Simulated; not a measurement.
# WS₂: anisotropic transport of electrons

Tungstenite (WS₂) (space group R3m, No. 160); a = 3.131 Å and c = 17.899 Å. The plot compares the c axis with directions perpendicular to it, at 300 K. The bands were computed in the unnamed code with r²SCAN on 18 × 18 × 18 k-points. The curves assume rigid bands and one relaxation time τ for all carriers. The cell was relaxed with PBEsol.

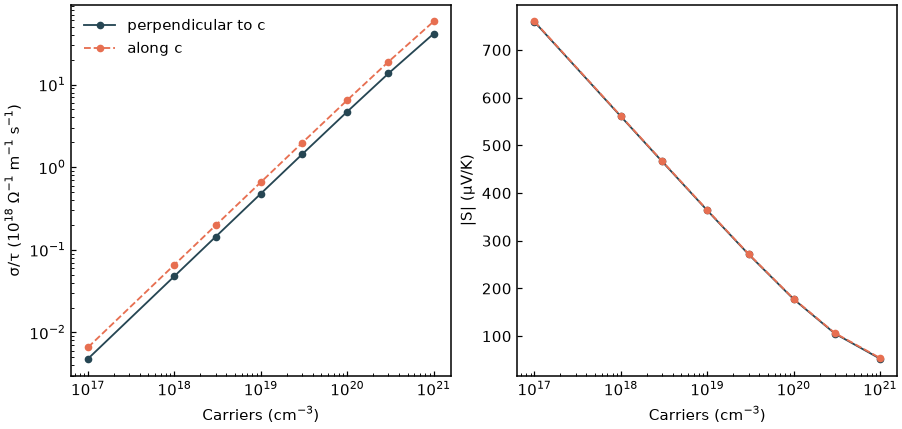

At 10²⁰ electrons per cm³ σ/τ is 1.4 times as large along c as perpendicular to it, and |S| is 178 µV/K in both. The ratio is that of σ/τ; a relaxation time that depends on direction would change it. Spin–orbit coupling is left out. WS₂ usually takes another structure.

Wall times in the study that this comes from, which may hold more runs than are used here (unnamed code, r2SCAN+D4, WS2, 3 atoms, k-mesh 12×12×12, cutoff 500 eV), all on 2 threads of AMD EPYC 9R45 (Zen 5), shared host:

| run | dense mesh | runs | wall time |
| --- | --- | --- | --- |
| SCF | – | 2 | 6.5 to 7.1 s each |
| SCF, dense-mesh levels and bands, from a saved state | 18×18×18 | 1 | 16 s |
| SCF and states at listed k-points, from a saved state | – | 3 | 5.7 to 8.2 s each |
